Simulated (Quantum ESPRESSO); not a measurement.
# NdN: which magnetic order is lowest, part 2 of 2

Wanted: the moments of NdN and the energy of each order that was tried.

Quantum ESPRESSO 7.5; PBE with U = 7.5 eV on Nd f (atomic projectors); plane waves with SSSP 1.3 efficiency PBE potentials, no spin-orbit coupling.

So far, absolute magnetization (μB): step 2 (run 1 (ferro +)) 3.23.

### 3. Run 2, typed as antiferro q=(0,0,1/2) +−

The cell is doubled to 4 atoms to hold this order. The wavevector q is in fractions of the reciprocal vectors of the crystal's primitive cell, as the cells of these inputs are built from it; moments change sign between cells as cos(2π q·R).

pw.in

```
&CONTROL
  calculation = 'scf'
  prefix = 'pwscf'
  outdir = './tmp'
  pseudo_dir = './pseudo'
  disk_io = 'nowf'
  tprnfor = .true.
  tstress = .true.
/
&SYSTEM
  ibrav = 0
  nat = 4
  ntyp = 3
  ecutwfc = 60
  ecutrho = 480
  nbnd = 27
  occupations = 'smearing'
  smearing = 'mp'
  degauss = 0.00999582
  nspin = 2
  starting_magnetization(1) = 0.2143
  starting_magnetization(2) = -0.2143
  starting_magnetization(3) = 0
/
&ELECTRONS
  conv_thr = 8d-09
  electron_maxstep = 150
  mixing_beta = 0.3
/
ATOMIC_SPECIES
Nd1   144.2420 Nd.paw.z_14.atompaw.wentzcovitch.v1.2.upf
Nd2   144.2420 Nd.paw.z_14.atompaw.wentzcovitch.v1.2.upf
N      14.0070 N.pbe-n-radius_5.UPF
CELL_PARAMETERS bohr
   0.0000000000    4.8490372358    4.8490372358
   4.8490372358    0.0000000000    4.8490372358
   9.6980744716    9.6980744716    0.0000000000
ATOMIC_POSITIONS crystal
Nd1     0.5000000000    0.5000000000    0.2500000000
Nd2     0.5000000000    0.5000000000    0.7500000000
N       0.0000000000    0.0000000000    0.0000000000
N       0.0000000000    0.0000000000    0.5000000000
K_POINTS automatic
8 8 4 0 0 0
HUBBARD {atomic}
U Nd1-4f 7.5000
U Nd2-4f 7.5000
```

Started as:

```bash
$ OMP_NUM_THREADS=1 mpirun -n 2 pw.x -nk 2 -in pw.in > pw.out
```

What it wrote:

```text
[banner, memory and clock lines left out]
Program PWSCF v.7.5 starts

     file Nd.paw.z_14.atompaw.wentzcovitch.v1.2.upf: wavefunction(s)  6S 0P 5D 0D 0F renormalized
     file Nd.paw.z_14.atompaw.wentzcovitch.v1.2.upf: wavefunction(s)  6S 0P 5D 0D 0F renormalized
     Message from routine setup:
     using ibrav=0 with symmetry is DISCOURAGED, use correct ibrav instead

     bravais-lattice index     =            0
     lattice parameter (alat)  =       6.8576  a.u.
     unit-cell volume          =     456.0648 (a.u.)^3
     number of atoms/cell      =            4
     number of atomic types    =            3
     number of electrons       =        38.00
     number of Kohn-Sham states=           27
     kinetic-energy cutoff     =      60.0000  Ry
     charge density cutoff     =     480.0000  Ry
     scf convergence threshold =      8.0E-09
     mixing beta               =       0.3000
     number of iterations used =            8  plain     mixing
     Exchange-correlation= PBE
                           (   1   4   3   4   0   0   0)
     Hubbard projectors: atomic
     Hubbard parameters of DFT+U (Dudarev formulation) in eV:
     U(Nd1-4f) =  7.5000
     U(Nd2-4f) =  7.5000

     Internal variables: lda_plus_u =T, lda_plus_u_kind = 0

     Internal variables: orbital_resolved =F, hub_pot_fix =F, apply_U = F

     celldm(1)=   6.857574  celldm(2)=   0.000000  celldm(3)=   0.000000
     celldm(4)=   0.000000  celldm(5)=   0.000000  celldm(6)=   0.000000

     crystal axes: (cart. coord. in units of alat)
               a(1) = (   0.000000   0.707107   0.707107 )
               a(2) = (   0.707107   0.000000   0.707107 )
               a(3) = (   1.414214   1.414214   0.000000 )

     reciprocal axes: (cart. coord. in units 2 pi/alat)
               b(1) = ( -0.707107  0.707107  0.707107 )
               b(2) = (  0.707107 -0.707107  0.707107 )
               b(3) = (  0.353553  0.353553 -0.353553 )

     PseudoPot. # 1 for Nd read from file:
     Nd.paw.z_14.atompaw.wentzcovitch.v1.2.upf
     Pseudo is Projector augmented-wave + core cor, Zval = 14.0

     PseudoPot. # 2 for Nd read from file:
     Nd.paw.z_14.atompaw.wentzcovitch.v1.2.upf
     Pseudo is Projector augmented-wave + core cor, Zval = 14.0

     PseudoPot. # 3 for N  read from file:
     N.pbe-n-radius_5.UPF
     Pseudo is Ultrasoft + core correction, Zval =  5.0

     atomic species   valence    mass     pseudopotential
     Nd1              14.00   144.24200     Nd( 1.00)
     Nd2              14.00   144.24200     Nd( 1.00)
     N                 5.00    14.00700     N ( 1.00)

     Starting magnetic structure
     atomic species   magnetization
     Nd1             0.214
     Nd2            -0.214
     N               0.000

     12 Sym. Ops., with inversion, found ( 6 have fractional translation)

   Cartesian axes

     site n.     atom                  positions (alat units)
         1        Nd1    tau(   1) = (   0.7071068   0.7071068   0.7071068  )
         2        Nd2    tau(   2) = (   1.4142136   1.4142136   0.7071068  )
         3        N      tau(   3) = (   0.0000000   0.0000000   0.0000000  )
         4        N      tau(   4) = (   0.7071068   0.7071068   0.0000000  )

     number of k points=    35  Methfessel-Paxton smearing, width (Ry)=  0.0100
                       cart. coord. in units 2pi/alat
        k(    1) = (   0.0000000   0.0000000   0.0000000), wk =   0.0039062
        k(    2) = (   0.0883883   0.0883883  -0.0883883), wk =   0.0078125
        k(    3) = (  -0.1767767  -0.1767767   0.1767767), wk =   0.0039062
        k(    4) = (   0.0883883  -0.0883883   0.0883883), wk =   0.0234375
        k(    5) = (   0.1767767   0.0000000   0.0000000), wk =   0.0234375
        [... 30 further k-points ...]

     Dense  grid:    81073 G-vectors     FFT dimensions: (  48,  48,  96)

     Smooth grid:    28621 G-vectors     FFT dimensions: (  36,  36,  72)

     Generating pointlists ...
     new r_m :   0.2917 (alat units)  2.0002 (a.u.) for type    1
     new r_m :   0.2917 (alat units)  2.0002 (a.u.) for type    2
     new r_m :   0.2917 (alat units)  2.0002 (a.u.) for type    3

     Initial potential from superposition of free atoms

     starting charge      37.9876, renormalised to      38.0000

     STARTING HUBBARD OCCUPATIONS:

     =================== HUBBARD OCCUPATIONS ===================
     ------------------------ ATOM    1 ------------------------
     Tr[ns(  1)] (up, down, total) =   3.00000  0.00000  3.00000
     Atomic magnetic moment for atom   1 =   3.00000
     [... lines left out ...]
     ------------------------ ATOM    2 ------------------------
     Tr[ns(  2)] (up, down, total) =   0.00000  3.00000  3.00000
     Atomic magnetic moment for atom   2 =  -3.00000
     [... lines left out ...]
     Number of occupied Hubbard levels =    6.0000

     Atomic wfc used for Hubbard projectors are NOT orthogonalized

     Starting wfcs are   72 randomized atomic wfcs
     Checking if some PAW data can be deallocated...

     Self-consistent Calculation

     iteration #  1     ecut=    60.00 Ry     beta= 0.30
     Davidson diagonalization with overlap
     ethr =  1.00E-02,  avg # of iterations =  1.7

     =================== HUBBARD OCCUPATIONS ===================
     ------------------------ ATOM    1 ------------------------
     Tr[ns(  1)] (up, down, total) =   3.09053  0.05577  3.14630
     Atomic magnetic moment for atom   1 =   3.03476
     [... lines left out ...]
     ------------------------ ATOM    2 ------------------------
     Tr[ns(  2)] (up, down, total) =   0.05596  1.88323  1.93919
     Atomic magnetic moment for atom   2 =  -1.82727
     [... lines left out ...]
     Number of occupied Hubbard levels =    5.0855

     total energy              =   -1113.52027660 Ry
     estimated scf accuracy    <       2.78258448 Ry

     total magnetization       =     1.22 Bohr mag/cell
     absolute magnetization    =     5.23 Bohr mag/cell

     iteration #  2     ecut=    60.00 Ry     beta= 0.30
     Davidson diagonalization with overlap
     ethr =  7.32E-03,  avg # of iterations =  4.8

     total energy              =   -1110.17117356 Ry
     estimated scf accuracy    <      73.58235811 Ry

     total magnetization       =    -1.42 Bohr mag/cell
     absolute magnetization    =     2.40 Bohr mag/cell

     [... further iterations left out ...]

     iteration #128     ecut=    60.00 Ry     beta= 0.30
     Davidson diagonalization with overlap
     ethr =  1.86E-10,  avg # of iterations =  9.7

     total energy              =   -1115.41807414 Ry
     estimated scf accuracy    <       0.00000009 Ry

     total magnetization       =     0.01 Bohr mag/cell
     absolute magnetization    =     6.19 Bohr mag/cell

     iteration #129     ecut=    60.00 Ry     beta= 0.30
     Davidson diagonalization with overlap
     ethr =  1.86E-10,  avg # of iterations =  5.5

     Magnetic moment per site  (integrated on atomic sphere of radius R)
     atom   1 (R=0.292)  charge= 10.2546  magn=  2.9290
     atom   2 (R=0.292)  charge= 10.2543  magn= -2.9298
     atom   3 (R=0.292)  charge=  5.4229  magn=  0.0061
     atom   4 (R=0.292)  charge=  5.4229  magn=  0.0061

     End of self-consistent calculation

     =================== HUBBARD OCCUPATIONS ===================
     ------------------------ ATOM    1 ------------------------
     Tr[ns(  1)] (up, down, total) =   3.04126  0.05579  3.09706
     Atomic magnetic moment for atom   1 =   2.98547
     [... lines left out ...]
     ------------------------ ATOM    2 ------------------------
     Tr[ns(  2)] (up, down, total) =   0.05645  3.03869  3.09513
     Atomic magnetic moment for atom   2 =  -2.98224
     [... lines left out ...]
     Number of occupied Hubbard levels =    6.1922

     [... lines left out ...]
     the Fermi energy is    13.0959 ev

!    total energy              =   -1115.41807757 Ry
     estimated scf accuracy    <          3.6E-09 Ry
     smearing contrib. (-TS)   =       0.00006234 Ry
     internal energy E=F+TS    =   -1115.41813991 Ry

     The total energy is F=E-TS. E is the sum of the following terms:
     one-electron contribution =     -20.44111354 Ry
     hartree contribution      =      44.01603501 Ry
     xc contribution           =     -39.15871668 Ry
     ewald contribution        =    -240.42239017 Ry
     Hubbard energy            =       0.05734258 Ry
     one-center paw contrib.   =    -859.46929710 Ry

     total magnetization       =     0.01 Bohr mag/cell
     absolute magnetization    =     6.19 Bohr mag/cell

     convergence has been achieved in 129 iterations

     Forces acting on atoms (cartesian axes, Ry/au):

     atom    1 type  1   force =     0.00000000    0.00000000    0.00000000
     atom    2 type  2   force =     0.00000000    0.00000000    0.00000000
     atom    3 type  3   force =    -0.00005836   -0.00005836    0.00005836
     atom    4 type  3   force =     0.00005836    0.00005836   -0.00005836

     Total force =     0.000143     Total SCF correction =     0.000016
     SCF correction compared to forces is large: reduce conv_thr to get better values

     Computing stress (Cartesian axis) and pressure

          total   stress  (Ry/bohr**3)                   (kbar)     P=       39.38
   0.00026769   0.00001102  -0.00001102           39.38        1.62       -1.62
   0.00001102   0.00026769  -0.00001102            1.62       39.38       -1.62
  -0.00001102  -0.00001102   0.00026769           -1.62       -1.62       39.38
```

The job ended after 29 min (2 MPI ranks of Arm Neoverse V1, shared host; peak memory 1.1 GiB).

Spin moment in the atom's sphere by atom:

| atom | spin moment in the atom's sphere (μB) |
| --- | --- |
| Nd1 | 2.93 |
| Nd2 | -2.93 |
| N3 | 0.01 |
| N4 | 0.01 |

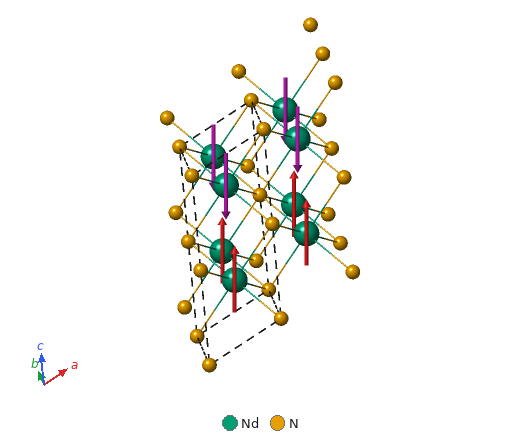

Spin moment in the atom's sphere as arrows, the longest 2.93 μB. Up and down stand for the sign. Arrows give size and sign along the axis of quantisation, drawn up and down the page. The two directions have two colours. Bonds to atoms that aren't drawn are left out. 2×2×1 cells are drawn. Some periodic images of atoms are drawn too.

Read from the output:

- smearing term TS: -8.48e-4 eV
- pressure: 3.938 GPa
- magnetization: 0.013 μB
- absolute magnetization: 6.185 μB
- final state: antiferromagnetic

### 4. Run 3, typed as antiferro q=(0,1/2,1/2) +−

The cell is doubled to 4 atoms to hold this order.

Changes to pw.in since step 3:

```diff
@@ -35,11 +35,11 @@
    0.0000000000    4.8490372358    4.8490372358
-   4.8490372358    0.0000000000    4.8490372358
-   9.6980744716    9.6980744716    0.0000000000
+   9.6980744716    0.0000000000    9.6980744716
+   9.6980744716    4.8490372358    4.8490372358
 ATOMIC_POSITIONS crystal
-Nd1     0.5000000000    0.5000000000    0.2500000000
-Nd2     0.5000000000    0.5000000000    0.7500000000
+Nd1     0.5000000000    0.0000000000    0.5000000000
+Nd2     0.5000000000    0.5000000000    0.5000000000
 N       0.0000000000    0.0000000000    0.0000000000
-N       0.0000000000    0.0000000000    0.5000000000
+N       0.0000000000    0.5000000000    0.0000000000
 K_POINTS automatic
-8 8 4 0 0 0
+8 4 8 0 0 0
 HUBBARD {atomic}
```

What it wrote:

```text
     [... lines left out ...]
Program PWSCF v.7.5 starts
     [... lines left out ...]
     number of atoms/cell      =            4
     [... lines left out ...]
     number of electrons       =        38.00
     number of Kohn-Sham states=           27
     kinetic-energy cutoff     =      60.0000  Ry
     charge density cutoff     =     480.0000  Ry
     scf convergence threshold =      8.0E-09
     [... lines left out ...]
     16 Sym. Ops., with inversion, found
     [... lines left out ...]
     number of k points=    39  Methfessel-Paxton smearing, width (Ry)=  0.0100
     [... lines left out ...]
     iteration # 49     ecut=    60.00 Ry     beta= 0.30
     [... lines left out ...]
     Magnetic moment per site  (integrated on atomic sphere of radius R)
     atom   1 (R=0.292)  charge= 10.2533  magn=  2.9210
     atom   2 (R=0.292)  charge= 10.3250  magn= -3.0819
     atom   3 (R=0.292)  charge=  5.4038  magn=  0.1802
     atom   4 (R=0.292)  charge=  5.4205  magn=  0.0282
     [... lines left out ...]
     Tr[ns(  1)] (up, down, total) =   3.06059  0.05424  3.11483
     [... lines left out ...]
     Tr[ns(  2)] (up, down, total) =   0.05054  3.27687  3.32742
     [... lines left out ...]
     the Fermi energy is    13.0741 ev
!    total energy              =   -1115.22136600 Ry
     estimated scf accuracy    <          1.8E-09 Ry
     smearing contrib. (-TS)   =      -0.00032016 Ry
     [... lines left out ...]
     total magnetization       =     0.02 Bohr mag/cell
     absolute magnetization    =     6.53 Bohr mag/cell
     convergence has been achieved in  49 iterations
     [... lines left out ...]
     Total force =     0.000000     Total SCF correction =     0.000000
     [... lines left out ...]
          total   stress  (Ry/bohr**3)                   (kbar)     P=       36.62
     [... lines left out ...]
```

Elapsed: 15 min, on 2 MPI ranks; peak memory 1.2 GiB; 30 min of CPU time.

Spin moment in the atom's sphere by atom:

| atom | spin moment in the atom's sphere (μB) |
| --- | --- |
| Nd1 | 2.92 |
| Nd2 | -3.08 |
| N3 | 0.18 |
| N4 | 0.03 |

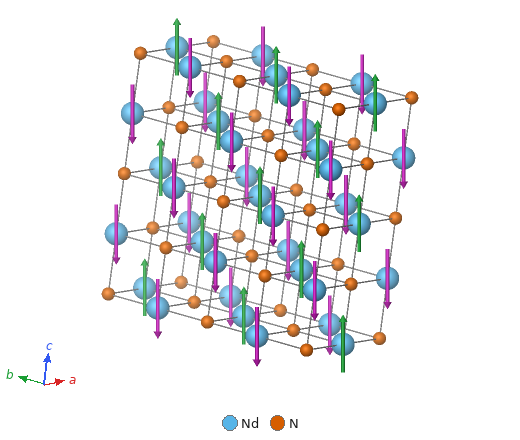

Spin moment in the atom's sphere as arrows, the longest 3.08 μB. Up and down stand for the sign. Arrows give size and sign along the axis of quantisation, drawn up and down the page. The two directions have two colours. 1×2×2 conventional cells are drawn. Some periodic images of atoms are drawn too.

Numbers from this step:

```
smearing term TS       : 0.004356 eV
pressure               : 3.662 GPa
magnetization          : 0.022 μB
absolute magnetization : 6.526 μB
final state            : antiferromagnetic
```

### 5. Run 4, typed as no spin polarisation

pw.in

```
&CONTROL
  calculation = 'scf'
  prefix = 'pwscf'
  outdir = './tmp'
  pseudo_dir = './pseudo'
  disk_io = 'nowf'
  tprnfor = .true.
  tstress = .true.
/
&SYSTEM
  ibrav = 0
  nat = 2
  ntyp = 2
  ecutwfc = 60
  ecutrho = 480
  nbnd = 16
  occupations = 'smearing'
  smearing = 'mp'
  degauss = 0.00999582
/
&ELECTRONS
  conv_thr = 4d-09
  electron_maxstep = 150
  mixing_beta = 0.3
/
ATOMIC_SPECIES
Nd    144.2420 Nd.paw.z_14.atompaw.wentzcovitch.v1.2.upf
N      14.0070 N.pbe-n-radius_5.UPF
CELL_PARAMETERS bohr
   0.0000000000    4.8490372358    4.8490372358
   4.8490372358    0.0000000000    4.8490372358
   4.8490372358    4.8490372358    0.0000000000
ATOMIC_POSITIONS crystal
Nd      0.5000000000    0.5000000000    0.5000000000
N       0.0000000000    0.0000000000    0.0000000000
K_POINTS automatic
8 8 8 0 0 0
HUBBARD {atomic}
U Nd-4f 7.5000
```

What it wrote:

```text
     [... lines left out ...]
Program PWSCF v.7.5 starts
     [... lines left out ...]
     number of atoms/cell      =            2
     [... lines left out ...]
     number of electrons       =        19.00
     number of Kohn-Sham states=           16
     kinetic-energy cutoff     =      60.0000  Ry
     charge density cutoff     =     480.0000  Ry
     scf convergence threshold =      4.0E-09
     [... lines left out ...]
     48 Sym. Ops., with inversion, found
     [... lines left out ...]
     number of k points=    29  Methfessel-Paxton smearing, width (Ry)=  0.0100
     [... lines left out ...]
     iteration # 31     ecut=    60.00 Ry     beta= 0.30
     [... lines left out ...]
     Tr[ns(  1)] =   3.23052
     [... lines left out ...]
     the Fermi energy is    13.5710 ev
!    total energy              =    -557.17071022 Ry
     estimated scf accuracy    <          3.3E-10 Ry
     smearing contrib. (-TS)   =      -0.00163999 Ry
     [... lines left out ...]
     convergence has been achieved in  31 iterations
     [... lines left out ...]
     Total force =     0.000000     Total SCF correction =     0.000000
     [... lines left out ...]
          total   stress  (Ry/bohr**3)                   (kbar)     P=      -57.36
     [... lines left out ...]
```

Run time: 62 s. Hardware: 2 MPI ranks; peak memory 0.53 GiB.

This step gave:

```yaml
smearing_term_ts: 0.02231 eV
pressure: -5.736 GPa
final_state: non-magnetic (no spin polarisation)
```

### 6. Energies of the orders

An order is kept where moments of 0.15 μB or more survive with the typed signs; meshes match where a doubled cell samples the same k points as the first cell.

Orders:

| start | final state | typed order kept | energy over the lowest (meV a seeded atom) | largest site moment (μB) | net moment (μB a cell of the first run) | mesh matched | CPU time (s) |
| --- | --- | --- | --- | --- | --- | --- | --- |
| ferro + | ferromagnetic | yes | 0 | 2.939 | 2.998 | yes | 135.1 |
| antiferro q=(0,0,1/2) +- | antiferromagnetic | yes | 63.32 | 2.93 | 0.006418 | yes | 3466 |
| antiferro q=(0,1/2,1/2) +- | antiferromagnetic | yes | 1402 | 3.082 | 0.01108 | yes | 1776 |
| no spin polarisation | non-magnetic | - | 7388 | 0 | 0 | yes | 124.7 |

### 7. Fillings of the first corrected shells

| start | type | spin | occupation numbers |
| --- | --- | --- | --- |
| ferro + | Nd | up | 0.001 0.017 0.017 0.017 0.999 0.999 0.999 |
| ferro + | Nd | down | 0.001 0.005 0.005 0.005 0.014 0.014 0.014 |
| antiferro q=(0,0,1/2) +- | Nd1 | up | 0.006 0.009 0.015 0.015 0.999 0.999 0.999 |
| antiferro q=(0,0,1/2) +- | Nd1 | down | 0.001 0.005 0.005 0.005 0.013 0.014 0.014 |
| antiferro q=(0,0,1/2) +- | Nd2 | up | 0.001 0.005 0.005 0.005 0.014 0.014 0.014 |
| antiferro q=(0,0,1/2) +- | Nd2 | down | 0.001 0.013 0.013 0.016 0.998 0.998 0.999 |
| antiferro q=(0,1/2,1/2) +- | Nd1 | up | 0.006 0.018 0.020 0.020 0.998 0.999 0.999 |
| antiferro q=(0,1/2,1/2) +- | Nd1 | down | 0.001 0.005 0.005 0.006 0.012 0.012 0.014 |
| antiferro q=(0,1/2,1/2) +- | Nd2 | up | 0.001 0.004 0.005 0.005 0.012 0.012 0.012 |
| antiferro q=(0,1/2,1/2) +- | Nd2 | down | 0.005 0.005 0.016 0.630 0.630 0.995 0.996 |

### 8. Results

```yaml
moments_largest_by_run: 2.94, 2.93, 3.08, 0 μB
spread_of_the_energies_of_the_runs_with_moments: 1402 meV a seeded atom
```

Under a U these runs seem to end in unlike orbital states: the fillings of their corrected shells differ, or their energies lie too far apart for exchange alone. The differences are then no exchange energies, and the ranking says little of the magnetic order. Seeding all runs from one set of occupation matrices is the usual remedy. Open 4f shells have many stationary orbital fillings, so the state need not be the lowest, and spin-only moments miss the orbital part. The smearing is not Fermi–Dirac, so its width is no temperature.

[Logs and program files are shortened in this print: banners, set-up blocks, solver, clock and traceback lines can be left out without a mark of their own.]

[Logs are printed without paths, hosts, clocks, repeated set-up lines and the standing remarks that a program may print on its own settings, such as how far it seeks lower states.]

[Hosts, paths, dates, database ids (printed as entryN), source tags and the programs' standing remarks are cut or masked in the printed files.]

[Where a cell is said to come from a database of computed structures, the database is the Materials Project.]
